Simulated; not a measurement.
# SrO (Fm-3m): V_Sr, q = −2, part 2 of 2

One charge state (−2) of a vacancy in SrO (Fm-3m), run in a cell of 24 host atoms with 1 Sr taken out.

Plane-wave PAW DFT, r2SCAN; relaxation and single points of a defect supercell at fixed charge in a uniform background.

So far: Set-up; Geometry, r2SCAN.

## Step 3: Levels and charges at this geometry

Level of this step: plane-wave PAW DFT, r2SCAN; single point of a charged defect supercell on the structure relaxed with r2SCAN; PAW set soft_1.

Defect states can disperse in a cell of this size, so the energy is taken again at a 2×2×2 shifted mesh, on the relaxed structure. This run also reports how far each state near the gap is spread.

The sampling is now a 2×2×2 shifted mesh.

File qm2.point/input.yaml:

```yaml
crystal:
  checkpoint: "../qm2.relax.run"
  host: checkpoint
total_charge: -2
basis:
  ecutwfc: 500
  xc_grid: 2
hamiltonian:
  xc: r2scan
  pseudopotentials: { kind: paw, paw: { folder: soft_1 } }
kpoints:
  mp_grid: { grid: [2, 2, 2], shift: [0.5, 0.5, 0.5] }
scf:
  occupations: { method: fermi_dirac, width: 0.01 }
  max_iter: 100
output:
  forces: true
  eigenvalues: true
  charged_corrections:
    epsilon: 3.86
    static_epsilon: 21.43
    defect_position: [0.75, 0.25, 0.5]
  eigenstates: { localisation: true }
  populations: true
  band_densities: [{ bands: [v1, v1] }, { bands: [c1, c1] }]
  write_density: true
  write_potential: true
  volumetric_format: npy
  elf: true
checkpoint:
  read: "../qm2.relax.run"
  write: "../qm2.point.run"
  compress: false
  write_wavefunctions: false
  write_every: 100000
```

On the command line:

```bash
$ dft run input.yaml --threads 4 --pin off --max-ram 7536MiB --backend cpu --events-out ev --progress --plain --runs-dir out
```

Numbers of over 12 decimals in the logs are rounded to 6 here.

What it wrote:

```text
[...]
crystal.checkpoint: the structure is that of <dir>, a `relax` run, at its step 5: its result, under r2scan at a charge of -2 e; 23 atoms read, 0 with a starting moment; crystal.structure_sha256 for this input is
[...]
Crystal: 23 atoms, lattice volume = 412.229 Å³
Basis set: ecut = 500 eV, 10419 PW (Γ), exchange–correlation on 108×108×160 points (8 copies of the dense FFT grid, shifted against one another)
Bands: 115, of which v1, the nominal top of the filled ones, is band 92 counted from 1 (91 counted from 0)
Symmetry: 1 space group operations
[...]
k-points: 4 of 8 (time reversal used)
[...]
SCF iter   7: F=-45947.963108 eV  HF=-45947.963108 eV  |F-HF|=5.11e-9  |Δ(HF+E_count)|=   2.01e-8  Δρ=1.48e-6  dr2=1.38e-8  dr2_τ=1.12e-9  ethr=5.43e-11  ⟨swp⟩=13.2  Hψ=3794  notcnv=0
SCF 1 converged in 7 iterations: F = -45947.963108 eV  dr2 = 1.38e-8
[...]
SCF converged after 7 iterations
Free energy (F): -45947.963108 eV
[...]
Internal energy: -45947.963108 eV  (E = F + TS)
E sigma→0 (E₀):  -45947.963108 eV
Fermi energy:    8.883660 eV
[...]
--- Forces (eV/Å), atoms counted from 1 ---
  atom   1  Sr     0.00629945     0.00387304    -0.00067119
  atom   2  O     -0.00595036     0.00686485    -0.00224520
  [... 1 atom left out ...]
  atom   4  O      0.01019170     0.01462316     0.00406077
  atom   5  Sr    -0.00335145    -0.00026744     0.00199735
  atom   6  O     -0.01811243    -0.01159929    -0.00500461
  [... 3 atoms left out ...]
  atom  10  O      0.00741242     0.00422410    -0.00365480
  [... 6 atoms left out ...]
  atom  17  O     -0.01279794    -0.01161043     0.00286512
  atom  18  Sr     0.00329448     0.00782507    -0.00252772
  [... 2 atoms left out ...]
  atom  21  O      0.01537078     0.01177213     0.00684993
  atom  22  Sr     0.00125483    -0.00292317     0.00319205
  atom  23  O     -0.01224700    -0.01793821    -0.00523274
  max |Σ_I F_I| component: 1.11e-3 eV/Å
--- Charged-cell corrections in eV (Makov–Payne, q = -2.000 e, ε = 3.860 of the electrons, 21.430 with the ions) ---
[...]
E_corr1          = +2.794145  (monopole, q²α_M/2εL)
  F Makov-Payne    = n/a  (the rows are of the electrons' constant alone; dft place-levels tells what screens the charge)
[...]
--- Band table (eV) ---
[...]
[... further k-points left out ...]
--- Löwdin populations: 23 sites ---
  site symbol       q [e]
     0     Sr      8.3348
     1      O      7.3917
  [... 1 atom left out ...]
     3      O      7.3971
     4     Sr      8.3348
     5      O      7.3971
  [... 3 atoms left out ...]
     9      O      7.3959
  [... 6 atoms left out ...]
    16      O      7.3958
    17     Sr      8.3349
  [... 2 atoms left out ...]
    20      O      7.3971
    21     Sr      8.3348
    22      O      7.3971
  spilling = 0.019288 (of n_electrons = 184.000000)
--- Band densities, each state counted as filled ---
  window                                       electrons  max residual (eV)  cut levels
  bands: [v1, v1]                               2.000000             3.3e-9           0
  bands: [c1, c1]                               2.000000             3.7e-4           0
```

It took 22 s on 4 threads of Arm Neoverse V1, shared host; peak memory 1.4 GiB.

The column dr2 measures how far the density is from self-consistency, as an energy; F and HF (Harris–Foulkes) agree once it is small.

Under r2SCAN at a 2×2×2 shifted mesh the largest force component on this structure is 0.03 eV/Å.

States next to the filling edge at the first k-point, on the run's own zero (eigenstates.tsv). The participation number counts the atoms that a state is spread over, of 23; bands count from 0.

```
spin  band  energy (eV)  occupation  participation  largest share on  share
both    86        6.440        2.00            4.7               O17   0.31
both    87        6.513        2.00            6.0                O6   0.20
both    88        6.531        2.00            8.6               O23   0.16
both    89        6.571        2.00            9.5                O4   0.14
both    90        6.694        2.00            9.9               O17   0.13
both    91        6.817        2.00            6.8                O4   0.17
both    92       10.950        0.00           18.8               Sr3   0.08
both    93       11.568        0.00           22.4               Sr1   0.05
both    94       11.686        0.00           22.2              Sr18   0.06
both    95       11.730        0.00           20.6              Sr13   0.07
both    96       12.059        0.00           18.6               Sr9   0.11
```

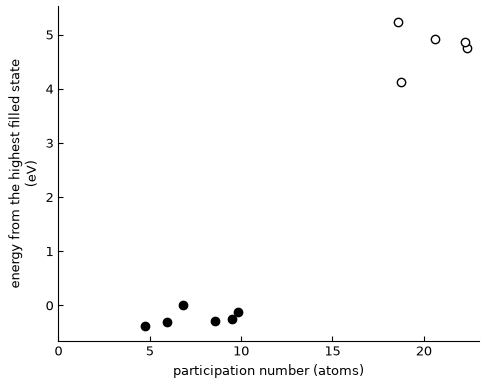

States next to the filling edge at the first k-point: energy against spread. Filled marks are occupied, open marks empty.

Under r2SCAN at the first k-point of a 2×2×2 shifted mesh, the highest filled state is spread over 7 of 23 atoms, and the lowest empty one, 4.13 eV above it, is spread over 19 of 23 atoms.

Valence electrons by atom (Löwdin), nearest atoms first, with the excess over far atoms of the same element, which can also hold differences between inequivalent host sites (the log counts sites from 0):

```
atom  distance from the centre (Å)  electrons  excess
 O10                          2.77      7.396  -0.001
  O6                          2.78      7.397   0.000
  O4                          2.78      7.397   0.000
 O17                          2.78      7.396  -0.001
 O23                          2.78      7.397   0.000
 O21                          2.78      7.397   0.000
 Sr1                          3.55      8.335  -0.001
Sr22                          3.55      8.335  -0.001
```

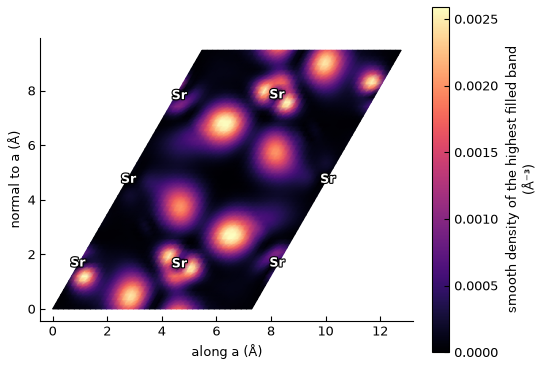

Smooth density of the highest filled band in the ac plane at fractional y = 0.250, through the centre, with atoms of Sr within 0.45 Å of it.

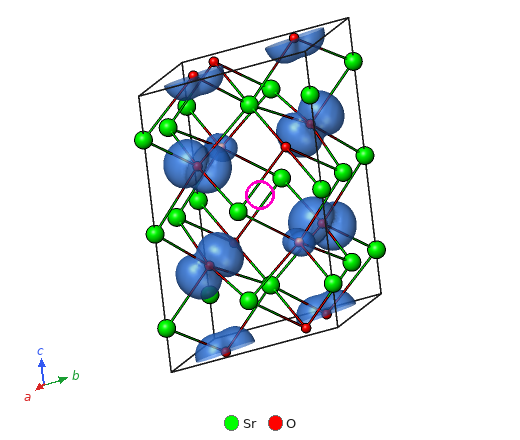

Surface of smooth density of the highest filled band = 0.021 Å⁻³, which holds about 70 % of the integral of its size. A ring marks the centre wherever it is empty. Bonds to atoms that aren't drawn are left out.

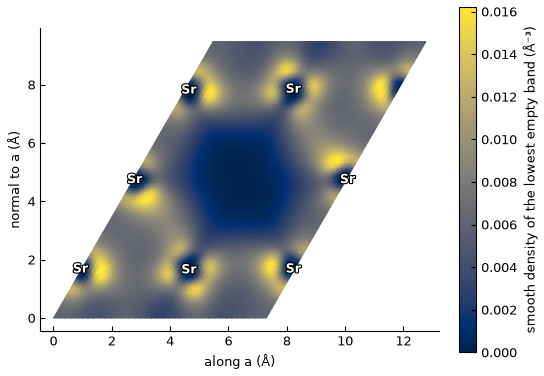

Smooth density of the lowest empty band in the ac plane at fractional y = 0.250, through the centre, with atoms of Sr within 0.45 Å of it.

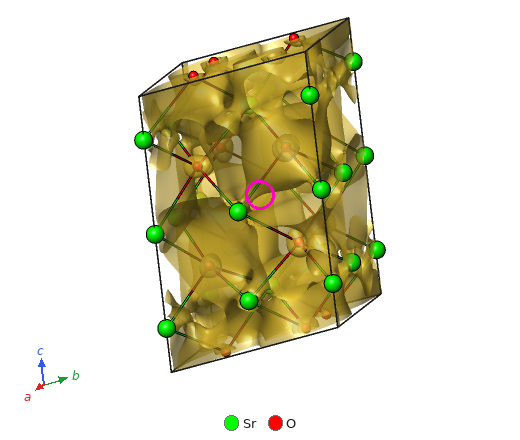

Surface of smooth density of the lowest empty band = 0.0052 Å⁻³, which holds about 70 % of the integral of its size. A ring marks the centre wherever it is empty. Bonds to atoms that aren't drawn are left out.

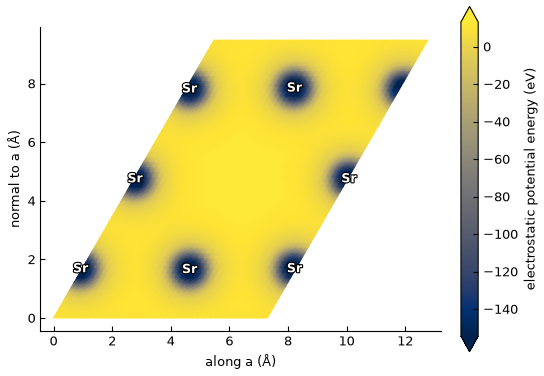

Electrostatic potential energy in the ac plane at fractional y = 0.250, through the centre, with atoms of Sr within 0.45 Å of it. With pseudopotentials it is smooth inside the atoms' cores, unlike the true potential.

## Step 4: Summary of results

| Item | Value |
| --- | --- |
| charge | −2 |
| total moment | none, the run has no spin polarisation |
| energy gained in the first finished relaxation of this state as set up | 1.54 eV, from the randomly displaced start |
| largest displacement from the ideal sites | 0.20 Å |
| atoms nearest to the centre | O 2.77, O 2.78, O 2.78, O 2.78, O 2.78, O 2.78 Å |
| highest filled state at the first k-point | spread over 7 of 23 atoms |
| lowest empty state at the first k-point | 4.13 eV above it, spread over 19 of 23 atoms |

What this shows: At charge −2 the cell relaxes by 1.54 eV from its start (a figure that depends in part on that start) in its first finished relaxation; after the last one (r2SCAN) atoms stand up to 0.20 Å from the ideal sites; at the first k-point the highest filled state is spread over 7 of 23 atoms and the lowest empty one lies 4.13 eV above it. The energy fell by 1.543 eV from the randomly displaced start; against the sites as typed, O23 ends farthest off, by 0.20 Å, once the mean shift is taken out. Keep in mind: the images are only 7.3 Å apart; r2SCAN makes the gap too small and tends to spread out bound carriers.

[Logs are printed without paths, hosts, clocks, repeated set-up lines and the standing remarks that a program may print on its own settings, such as how far it seeks lower states.]

[Hosts, paths, dates, database ids (printed as entryN), source tags and the programs' standing remarks are cut or masked in the printed files.]

[A defect's name tells the site on which it was built; relaxed atoms can leave that site.]

[For some hosts the program warned that the k-mesh of the response run may be too coarse for force constants and the static dielectric constant; such warnings are not shown here.]
